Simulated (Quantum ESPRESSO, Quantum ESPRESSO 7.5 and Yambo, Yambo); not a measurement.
# Beyond one shot: BAs (F-43m)

Aim: iterate the self-energy on BAs (F-43m) and follow the gap from cycle to cycle.

Main program and level: Quantum ESPRESSO 7.5 and Yambo 5.3.0; PBE and many-body steps on it, plane waves.

**Experimental background.**

- Gap 1.82 eV: indirect gap from Tauc plot of optical absorption; UV-visible absorption, indirect Tauc plot; 300 K; bulk crystal (three thin as-grown single crystals with the same absorption edge) (“Photoluminescence mapping and time-domain thermo-photoluminescence for rapid imaging and measurement of thermal conductivity of boron arsenide”, 2019, arxiv:1910.07149).

- Gap 4.12 eV: direct gap from square of absorption coefficient, average of two samples; spectroscopic ellipsometry; 300 K; bulk crystal (CVT-grown opaque bulk crystals) (“Optical properties of cubic boron arsenide”, 2019, arxiv:1911.04914).

- Gap 2.02 eV: indirect gap from square root of absorption coefficient, average of three samples; transmission and reflection spectroscopy; 300 K; bulk crystal (CVT-grown platelets about 10 um thick) (“Optical properties of cubic boron arsenide”, 2019, arxiv:1911.04914).

Most raw output is cut from this account.

## 1. The structure

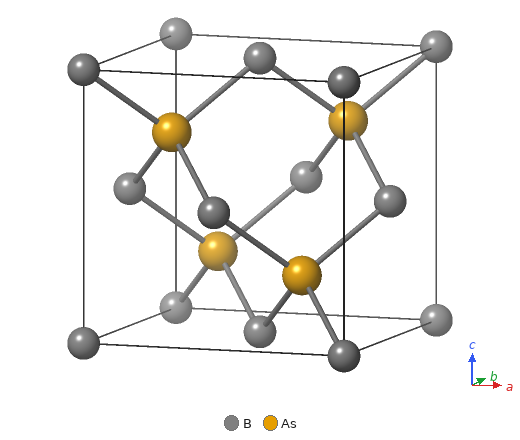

The starting structure, seen slightly off an axis (boron grey, arsenic orange). This picture shows the conventional cell, with its axes. Bonds to atoms that aren't drawn are left out. Some periodic images of atoms are drawn too.

The cell and positions come from the Crystallography Open Database and are kept as given unless a step says otherwise.

## 2. Empty states on the mesh, 4×4×4 mesh, 126 bands

This step: Quantum ESPRESSO 7.5; DFT, PBE, plane waves, norm-conserving pseudopotentials.

The sums over transitions need many empty states on a uniform mesh; this step solves for them.

Contents of pw.in:

```
&control
  calculation = 'nscf'
  prefix = 'x'
  outdir = 'o'
  pseudo_dir = 'pseudo'
/
&system
  ibrav = 0
  nat = 2
  ntyp = 2
  ecutwfc = 100.0
  nbnd = 126
  force_symmorphic = .true.
/
&electrons
  conv_thr = 1e-9
  electron_maxstep = 80
  diago_full_acc = .true.
  diago_thr_init = 5e-6
/
ATOMIC_SPECIES
  B 10.81 B.upf
  As 74.922 As.upf
CELL_PARAMETERS angstrom
  -0.0000000000 2.3885000000 2.3885000000
  2.3885000000 -0.0000000000 2.3885000000
  2.3885000000 2.3885000000 -0.0000000000
ATOMIC_POSITIONS crystal
  B 0.0000000000 0.0000000000 0.0000000000
  As 0.2500000000 0.2500000000 0.2500000000
K_POINTS automatic
  4 4 4 0 0 0
```

Command:

```console
$ OMP_NUM_THREADS=1 mpirun -n 4 pw.x -nk 4 -in pw.in > pw.out
```

Elapsed: 7.7 s, on 4 MPI ranks of Arm Neoverse V1, shared host; peak memory 0.33 GiB.

Numbers from this step:

```yaml
gap: 1.451 eV
k_of_the_valence_top: 0, 0, 0
k_of_the_conduction_bottom: 0, -0.5, -0.5
least_direct_gap: 3.289 eV
k_points_computed: 8
lowest_point_of_the_top_converged_band_above_the_valence_top: 133.3210 eV
```

On this mesh the gap is 1.451 eV.

The density comes from a self-consistent run that is not shown.

## 3. Conversion and set-up

This step: Yambo 5.3.0; conversion and set-up on PBE, plane waves, norm-conserving pseudopotentials.

The states are converted to the many-body program's format and the q mesh is built.

Command:

```console
$ (cd o/x.save; p2y > p2y.log; mv SAVE ../..); yambo > setup.log
```

## 4. G0W0

G0W0 replaces the xc potential by the self-energy, built once from these orbitals. Only a window of levels is corrected, while the sums run over the empty bands that the input names.

This step: G0W0 on PBE, plane waves, norm-conserving pseudopotentials.

Contents of gw1.in:

```
HF_and_locXC
gw0
dyson
ppa
em1d
rim_cut
RandQpts= 1000000
RandGvec= 1 RL
EXXRLvcs= 100 Ry
VXCRLvcs= 400 Ry
Chimod= "HARTREE"
% BndsRnXp
 1 | 126 |
%
NGsBlkXp= 15.5 Ry
% LongDrXp
 1 | 1 | 1 |
%
% GbndRnge
 1 | 126 |
%
DysSolver= "n"
ExtendOut
PPAPntXp= 27.21138 eV
% QPkrange
 1 | 8 | 10 | 17 |
%
```

Command:

```console
$ OMP_NUM_THREADS=1 mpirun -n 4 yambo -F gw1.in -J gw1 -C gw1 > gw1.log
```

This step gave:

* G0W0 gap on the mesh: 1.977 eV
* starting gap on the mesh: 1.451 eV
* k of the valence top: 0, 0, 0
* k of the conduction bottom: 0, -0.5, -0.5
* least direct G0W0 gap on the computed points: 4.129 eV
* Z at the valence top: 0.8055
* Z at the conduction bottom: 0.8156

The gap on the mesh goes from 1.45 eV to 1.98 eV, a correction of +0.53 eV.

## 5. evGW0, cycle 1

This step: evGW0 on PBE, plane waves, norm-conserving pseudopotentials.

gw2.in, as its differences from gw1.in of step 4:

```diff
@@ -27 +27,2 @@
 %
+GfnQPdb= "E < ./gw1/ndb.QP"
```

Command:

```console
$ OMP_NUM_THREADS=1 mpirun -n 4 yambo -F gw2.in -J gw2,gw1_W -C gw2 > gw2.log
```

This step gave:

```yaml
quasiparticle_gap_on_the_mesh: 2.032 eV
gap_of_the_density_functional_on_the_mesh: 1.451 eV
k_of_the_valence_top: 0, 0, 0
k_of_the_conduction_bottom: 0, -0.5, -0.5
least_direct_quasiparticle_gap_on_the_computed_points: 4.217 eV
z_at_the_valence_top: 0.8089
z_at_the_conduction_bottom: 0.8223
```

Against G0W0 in Yambo (4×4×4 mesh, 126 bands, screening to 210.9 eV, Godby-Needs plasmon pole), the gap moves by +0.055 eV.

The program's own table gives 2.126 eV, which is too large where the input levels are shifted: this version takes Σc at the unshifted level E₀, yet steps from the shifted one. The value above is the Newton step from E₀, E₀ + Z(Σc + Σx − Vxc), rebuilt from the printed columns.

## 6. evGW0, cycle 2

The corrected levels of the last cycle go back in.

gw3.in, as its differences from gw2.in of step 5:

```diff
@@ -27,2 +27,2 @@
 %
-GfnQPdb= "E < ./gw1/ndb.QP"
+GfnQPdb= "E < ./gw2_fix/ndb.QP"
```

Command:

```console
$ OMP_NUM_THREADS=1 mpirun -n 4 yambo -F gw3.in -J gw3,gw1_W -C gw3 > gw3.log
```

Numbers from this step:

* quasiparticle gap on the mesh: 2.038 eV
* gap of the density functional on the mesh: 1.451 eV
* k of the valence top: 0, 0, 0
* k of the conduction bottom: 0, -0.5, -0.5
* least direct quasiparticle gap on the computed points: 4.228 eV

Against the cycle before, the gap moves by +0.005 eV.

The program's own table gives 2.141 eV, which is too large where the input levels are shifted: this version takes Σc at the unshifted level E₀, yet steps from the shifted one. The value above is the Newton step from E₀, E₀ + Z(Σc + Σx − Vxc), rebuilt from the printed columns.

## 7. evGW, cycle 1

This step: evGW on PBE, plane waves, norm-conserving pseudopotentials.

gw4.in, as its differences from gw3.in of step 6:

```diff
@@ -27,2 +27,3 @@
 %
-GfnQPdb= "E < ./gw2_fix/ndb.QP"
+GfnQPdb= "E < ./gw1/ndb.QP"
+XfnQPdb= "E < ./gw1/ndb.QP"
```

Command:

```console
$ OMP_NUM_THREADS=1 mpirun -n 4 yambo -F gw4.in -J gw4 -C gw4 > gw4.log
```

This step gave:

```
quasiparticle gap on the mesh                         : 2.110 eV
gap of the density functional on the mesh             : 1.451 eV
k of the valence top                                  : 0, 0, 0
k of the conduction bottom                            : 0, -0.5, -0.5
least direct quasiparticle gap on the computed points : 4.300 eV
```

Against G0W0 in Yambo (4×4×4 mesh, 126 bands, screening to 210.9 eV, Godby-Needs plasmon pole), the gap moves by +0.133 eV.

The program's own table gives 2.199 eV, which is too large where the input levels are shifted: this version takes Σc at the unshifted level E₀, yet steps from the shifted one. The value above is the Newton step from E₀, E₀ + Z(Σc + Σx − Vxc), rebuilt from the printed columns.

## 8. evGW, cycle 2

gw5.in, as its differences from gw4.in of step 7:

```diff
@@ -27,3 +27,3 @@
 %
-GfnQPdb= "E < ./gw1/ndb.QP"
-XfnQPdb= "E < ./gw1/ndb.QP"
+GfnQPdb= "E < ./gw4_fix/ndb.QP"
+XfnQPdb= "E < ./gw4_fix/ndb.QP"
```

Command:

```console
$ OMP_NUM_THREADS=1 mpirun -n 4 yambo -F gw5.in -J gw5 -C gw5 > gw5.log
```

Numbers from this step:

```
quasiparticle gap on the mesh                         : 2.143 eV
gap of the density functional on the mesh             : 1.451 eV
k of the valence top                                  : 0, 0, 0
k of the conduction bottom                            : 0, -0.5, -0.5
least direct quasiparticle gap on the computed points : 4.342 eV
```

Against the cycle before, the gap moves by +0.033 eV.

The program's own table gives 2.252 eV, which is too large where the input levels are shifted: this version takes Σc at the unshifted level E₀, yet steps from the shifted one. The value above is the Newton step from E₀, E₀ + Z(Σc + Σx − Vxc), rebuilt from the printed columns.

## 9. evGW, cycle 3

gw6.in, as its differences from gw5.in of step 8:

```diff
@@ -27,3 +27,3 @@
 %
-GfnQPdb= "E < ./gw4_fix/ndb.QP"
-XfnQPdb= "E < ./gw4_fix/ndb.QP"
+GfnQPdb= "E < ./gw5_fix/ndb.QP"
+XfnQPdb= "E < ./gw5_fix/ndb.QP"
```

Command:

```console
$ OMP_NUM_THREADS=1 mpirun -n 4 yambo -F gw6.in -J gw6 -C gw6 > gw6.log
```

This step gave:

* quasiparticle gap on the mesh: 2.152 eV
* gap of the density functional on the mesh: 1.451 eV
* k of the valence top: 0, 0, 0
* k of the conduction bottom: 0, -0.5, -0.5
* least direct quasiparticle gap on the computed points: 4.354 eV

Against the cycle before, the gap moves by +0.009 eV.

The program's own table gives 2.266 eV, which is too large where the input levels are shifted: this version takes Σc at the unshifted level E₀, yet steps from the shifted one. The value above is the Newton step from E₀, E₀ + Z(Σc + Σx − Vxc), rebuilt from the printed columns.

## 10. Side by side

| run | mesh | bands | screening cutoff (eV) | DFT gap (eV) | gap on the mesh (eV) | direct (eV) |
| --- | --- | --- | --- | --- | --- | --- |
| G0W0 | 4×4×4 | 126 | 210.9 | 1.451 | 1.977 | 4.129 |
| evGW0, cycle 1 | 4×4×4 | 126 | 210.9 | 1.451 | 2.032 | 4.217 |
| evGW0, cycle 2 | 4×4×4 | 126 | 210.9 | 1.451 | 2.038 | 4.228 |
| evGW, cycle 1 | 4×4×4 | 126 | 210.9 | 1.451 | 2.110 | 4.300 |
| evGW, cycle 2 | 4×4×4 | 126 | 210.9 | 1.451 | 2.143 | 4.342 |
| evGW, cycle 3 | 4×4×4 | 126 | 210.9 | 1.451 | 2.152 | 4.354 |

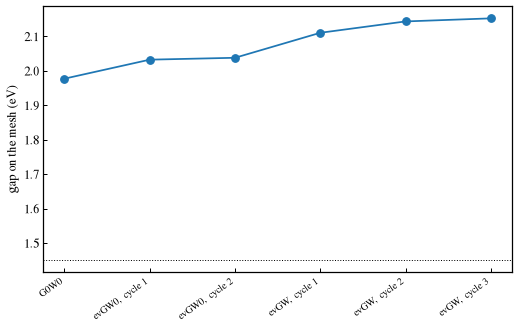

The gap through the cycles; the dotted line is the starting gap.

## 11. What came out

| Item | Value |
| --- | --- |
| G0W0 | 1.977 eV |
| evGW0, cycle 1 | 2.032 eV |
| evGW0, cycle 2 | 2.038 eV |
| evGW, cycle 1 | 2.110 eV |
| evGW, cycle 2 | 2.143 eV |
| evGW, cycle 3 | 2.152 eV |
| known limits | not at the basis limit; no spin-orbit coupling; coarse k mesh |

In words: evGW0 ends at 2.04 eV, +0.06 eV from G0W0, after 2 cycles; the last moved the gap by 0.005 eV. evGW ends at 2.15 eV, +0.18 eV from G0W0, after 3 cycles; the last moved the gap by 0.009 eV. Against experiment, by evGW, cycle 3: the gap of 2.15 eV lies +0.33 eV from the measured 1.82 eV (indirect, 300 K, 2019); the direct gap of 4.35 eV lies +0.23 eV from the measured 4.12 eV (direct, 300 K, 2019); the gap of 2.15 eV lies +0.13 eV from the measured 2.02 eV (indirect, 300 K, 2019). An exciton line or allowed optical edge lies below the quasiparticle gap by the binding energy; a forbidden edge can push the onset above it. These are gaps on the mesh, at modest bands and cutoff. The calculation has static nuclei and no excitons; a measured gap holds zero-point and thermal motion, which mostly lowers it. Bands and cutoff are finite, so the gap is not at the basis limit. The miss can reach some tenths of an eV and take either sign; the mesh is an error of its own. A denser mesh or path gives a starting gap of 1.21 eV: the GW mesh misses a band edge, so its gaps are not the fundamental one. The 4×4×4 mesh is coarse for this cell, which bears on the long-range parts of exchange and screening. The many-body steps are scalar-relativistic: spin-orbit coupling is not in them.

[Paths, hosts, dates, memory and timing lines, banners, echoed tables and standing remarks are left out of the program output.]

[Logs are printed without paths, hosts, clocks, repeated set-up lines and the standing remarks that a program may print on its own settings, such as how far it seeks lower states.]

[Runs of the session that timed out or met a known fault of the program may be left out.]

[Hosts, paths, dates, database ids (printed as entryN), source tags and the programs' standing remarks are cut or masked in the printed files.]
